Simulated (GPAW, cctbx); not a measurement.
# How far are the atoms of MnS from free atoms?

Aim: compute the bonding part of the density of MnS, find which reflections carry it, and see how it biases an ordinary refinement.

**Measured cell.** a = 5.224 Å, by powder X-ray diffraction (“Selective orbital imaging of excited states with x-ray spectroscopy: the example of $\alpha$-MnS”, 2021, arxiv:2101.01947).

The structure was built from the rock-salt structure type, with a starting volume within about 10 % of a database entry's, and then relaxed; it need not be the stable form. All numbers below are calculated, apart from the measured values cited.

**1. Relax the structure**

The density hangs on the geometry, so cell and atoms are relaxed first, with the symmetry held. The cutoff is set higher than for the density because stress converges slowly with plane waves.

Settings: GPAW 26.7.0, PBE, 570 eV, 5×5×5 k-points, Fermi–Dirac width 0.05 eV, spin-polarised, BFGS to 0.03 eV/Å.

```text
cell
1.0
     0.000000000    2.642460058    2.642460058
     2.642460058    0.000000000    2.642460058
     2.642460058    2.642460058    0.000000000
Mn S
1 1
Direct
0.000000000 0.000000000 0.000000000
0.500000000 0.500000000 0.500000000
```

```console
$ OMP_NUM_THREADS=1 mpirun -n 4 gpaw python run.py > gpaw.log
```

```text
BFGS:    0      -14.612616        0.660672
BFGS:    1      -14.630761        0.627725
BFGS:    2      -14.612388        0.881345
BFGS:    3      -14.698654        0.184375
BFGS:    4      -14.705372        0.098768
BFGS:    5      -14.704699        0.126710
BFGS:    6      -14.706502        0.010623
cell  3.5643 3.5643 3.5643  60.00 60.00 60.00
volume 32.018 A^3, largest force 0.000 eV/A, largest stress 0.11 GPa
```

The cell moved far, while the k-mesh and basis were chosen for the start, so the final shape may be somewhat biased.

After 6 steps the volume has changed by -13.2 % and the energy by -0.094 eV; the largest stress left is 0.11 GPa. It took 21 s on 4 cores of Arm Neoverse V2 (shared host), peak memory 0.78 GiB.

Relaxed structure: Fm-3m (no. 225), a = 5.0406 Å, b = 5.0406 Å, c = 5.0406 Å, α = 90.00°, β = 90.00°, γ = 90.00°.

```csv
atom,mult.,x,y,z
Mn1,4,0,0,0
S1,4,1/2,0,0
```

The relaxed a is -3.5 % from the measured value; the calculation has no thermal expansion or zero-point motion.

**2. Density and charge transfer**

X-rays see the whole electron density, so the PAW density is rebuilt with its core regions. Subtracting spherical free atoms from the same code cancels the cores and leaves the deformation density Δρ, the part due to bonding.

Settings: PBE, 450 eV, 6×6×6 k-points, Fermi–Dirac width 0.05 eV, spin-polarised; primitive cell of 2 atoms.

```console
$ OMP_NUM_THREADS=1 mpirun -n 4 gpaw python run.py > gpaw.log
```

```text
|iter:   1|       0s |  -14.653380 | +0.20 |       |  +4.0039|
|iter:   2|       0s |  -14.653488 | -1.59 | -1.21 |  +4.0223|
|iter:   3|       1s |  -14.671490 | -2.37 | -1.24 |  +4.2551|
...
|iter:   7|       2s |  -14.674041c| -5.89 | -3.13 |  +4.4392|
|iter:   8|       2s |  -14.674054c| -6.16 | -3.52 |  +4.4415|
|iter:   9|       2s |  -14.674054c| -7.64c| -4.61c|  +4.4413|
```

```text
grid (36, 36, 36)  electrons 41.000  moved by bonding 0.341 e
deformation density beyond 0.5 A of the nuclei: max 0.097, min -0.045 e/A^3
atom        x       y       z   Voronoi charge  moment
Mn1    0.0000  0.0000  0.0000      0.164       3.97
S 2    0.5000  0.5000  0.5000     -0.164       0.09
mean inner potential of superposed free atoms 18.452 V
total magnetic moment 4.441 muB
```

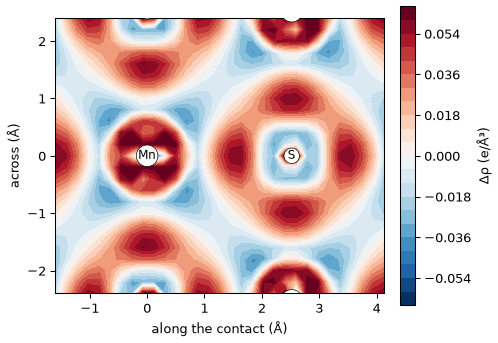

Deformation density in a plane through the shortest contact of the Mn atom at the origin; red gains electrons, blue loses them.

S gains most (-0.16 e) and Mn loses most (+0.16 e), as electronegativity suggests. Such charges fall far short of formal ones, since overlapping free atoms already put density on their neighbours. Along the shortest contact from the Mn atom at the map's origin, Mn–S at 2.52 Å, Δρ is +0.04 e/Å³ at the midpoint and highest, +0.06, 1.58 Å from Mn (points within 0.5 Å of a nucleus left out): little piles up between the atoms. Point values carry grid noise of about 0.01 e/Å³. The cell's moment is 4.44 μB; the largest inside an atomic sphere is 3.97 μB. The run needed 9 iterations, 6 s.

**3. Structure factors**

The Fourier components of Δρ, added to those of the free atoms, give the static X-ray structure factors; the Mott–Bethe relation turns them into the Fourier components V of the potential that fast electrons feel.

```text
static structure factors of the conventional cell: F in electrons, V (Mott-Bethe) in volts
   h  k  l      d  |F| table  |F| free   |F| DFT   change   |V| free  |V| DFT  change %
   1  1  1  2.9102    32.303    32.035    31.828   -0.207     1.202    1.264      5.2
   0  2  0  2.5203   120.894   120.651   121.292    0.640     9.855    9.709     -1.5
   0  2  2  1.7821   103.007   102.751   102.756    0.005     6.962    6.961     -0.0
   1  3  1  1.5198    25.251    25.024    25.514    0.490     0.907    0.867     -4.5
   2  2  2  1.4551    91.903    91.771    91.650   -0.121     5.473    5.482      0.2
   0  4  0  1.2602    83.995    83.925    84.243    0.318     4.551    4.533     -0.4
   1  3  3  1.1564    18.761    18.808    18.969    0.161     0.823    0.815     -0.9
   0  4  2  1.1271    77.903    77.869    77.971    0.103     3.916    3.911     -0.1
   2  4  2  1.0289    72.976    72.977    73.001    0.025     3.449    3.448     -0.0
   3  3  3  0.9701    14.638    14.798    14.812    0.014     0.714    0.714     -0.1
   1  5  1  0.9701    14.638    14.798    14.737   -0.061     0.714    0.716      0.3
```

The largest X-ray change is +0.64 e on 020, 0.5 % of |F|. For electrons V goes as (Z − F)/g², so a change of F counts against Z − F, which is small at low angle and wherever the atoms' terms cancel: |V| of 111 moves by +5.2 % (1.20 to 1.26 V) against -0.6 % in |F|. The last three rows change by 0.06 e or less, against 0.64 e at the top: the effect is concentrated at low angle. The tabulated Hartree–Fock atoms differ from the free DFT atoms by up to 0.27 e, so the choice of reference atom matters too.

**4. The functional ladder**

The same geometry is run with other functionals, to see whether the bonding signal is larger than the spread between approximations. Free atoms are LDA for LDA and PBE otherwise, meta-GGAs and hybrids keep PBE cores; hybrids take a coarser mesh, so PBE is repeated on it.

| run | ΔF 020 (e) | ΔF 131 (e) | ΔF 040 (e) | q(S) (e) | moved (e) | time |
| --- | --- | --- | --- | --- | --- | --- |
| PBE | +0.640 | +0.490 | +0.318 | -0.164 | 0.341 | 6 s |
| LDA | +0.596 | +0.443 | +0.284 | -0.134 | 0.315 | 5.7 s |
| revPBE | +0.652 | +0.526 | +0.320 | -0.177 | 0.362 | 6.2 s |
| r2SCAN | +0.783 | +0.673 | +0.373 | -0.241 | 0.442 | 14 s |
| HSE06 4×4×4 | +0.841 | +0.680 | +0.389 | -0.267 | 0.464 | 16 min |
| PBE 4×4×4 | +0.660 | +0.487 | +0.315 | -0.165 | 0.347 | 5.1 s |
| PBE 300 eV | +0.632 | +0.495 | +0.330 | -0.163 | 0.334 | 4.5 s |
| PBE 650 eV | +0.643 | +0.489 | +0.318 | -0.164 | 0.343 | 7.5 s |
| PBE 3×3×3 | +0.690 | +0.492 | +0.321 | -0.157 | 0.348 | 5 s |
| PBE width 1.2 (unsound) | +0.585 | +0.336 | +0.175 | -0.067 | 0.304 | 6.8 s |

At the base's settings ΔF(020) spans +0.596 to +0.783 e, a spread of 29 % of the PBE value; over the three listed reflections the spread is at most 47 %, so the sign holds and the size hangs on the functional. The magnetic state differs between the runs (cell moments PBE 4.44, LDA 4.33, revPBE 4.45, r2SCAN 4.72, HSE06 4×4×4 4.91, PBE 4×4×4 4.38, PBE 300 eV 4.44, PBE 650 eV 4.44, PBE 3×3×3 4.16 μB), and that enters the spread. Like for like on the coarse mesh, ΔF(020) goes from +0.660 e (PBE) to +0.841 e (HSE06), at 188 times the time; the mesh alone moves PBE by +0.020 e. The run marked unsound (smearing far too wide) misses ΔF(020) by 0.055 e. The hybrid runs use crystal symmetry and a single coarse mesh, with no separate check of either. Times are from shared hosts.

**5. What a spherical-atom refinement makes of it**

Routine crystallography fits spherical atoms. To see the bias, intensities are simulated from tabulated atoms plus the DFT change ΔF, so that bonding alone can misfit (1458 reflections of the full sphere, merged to the counts below, to 0.45 Å, 1.5 % proportional noise plus counting noise, assumed isotropic U as listed, Δρ smeared by the mean U) and refined with cctbx over different ranges.

| range | data | R1 | GooF | U Mn1 (true 0.0053) | U S1 (true 0.0062) | largest shift (Å) | Δρ max, min (e/Å³) |
| --- | --- | --- | --- | --- | --- | --- | --- |
| all data | 58 | 0.0029 | 1.39 | 0.0053 | 0.0062 | 0.0000 | 0.08, -0.09 |
| low resolution, d > 0.84 | 15 | 0.0034 | 2.13 | 0.0054 | 0.0063 | 0.0000 | 0.08, -0.05 |
| high order, d < 0.75 | 40 | 0.0029 | 1.11 | 0.0053 | 0.0062 | 0.0000 | 0.06, -0.09 |
| occupancies free, d > 0.7 | 21 | 0.0031 | 1.83 | 0.0054 | 0.0061 | 0.0000 | 0.09, -0.07 |

With all data GooF is 1.39, so the misfit of spherical atoms stands above the noise; the top residual peak lies 1.17 Å from S and 1.35 Å from Mn, between them. No U is off by more than 3 s.u. at low resolution. Symmetry fixes every coordinate, so the shifts are zero by construction. With Mn1 held at 1 and the scale free, the other occupancies refine to S1 0.996(0.003), within three s.u. of full.

**6. Answer**

Bonding moves 0.34 e in the primitive cell of MnS and changes the structure factors of the conventional cell in the table above by at most 0.64 e (020, 0.5 %), and among reflections above 2 % of the strongest by up to 2.0 % (131). The shortest bond, Mn–S, has Δρ = +0.04 e/Å³ at its midpoint. At the base's settings ΔF(020) spans +0.596 to +0.783 e, a spread of 29 % of the PBE value; over the three listed reflections the spread is at most 47 %, so the sign holds and the size hangs on the functional. With all data GooF is 1.39, so the misfit of spherical atoms stands above the noise. Limits: static density, frozen cores, no spin–orbit coupling; a ferromagnetic start is the only order tried, and the real ground state may be antiferromagnetic or insulating; no Hubbard U on Mn.

[Outputs are excerpts: Python notices, other lines and further rows are left out; steps that failed or that the build refused (PBEsol, TPSS) are not shown.]

[Logs are printed without paths, hosts, clocks, repeated set-up lines and the standing remarks that a program may print on its own settings, such as how far it seeks lower states.]
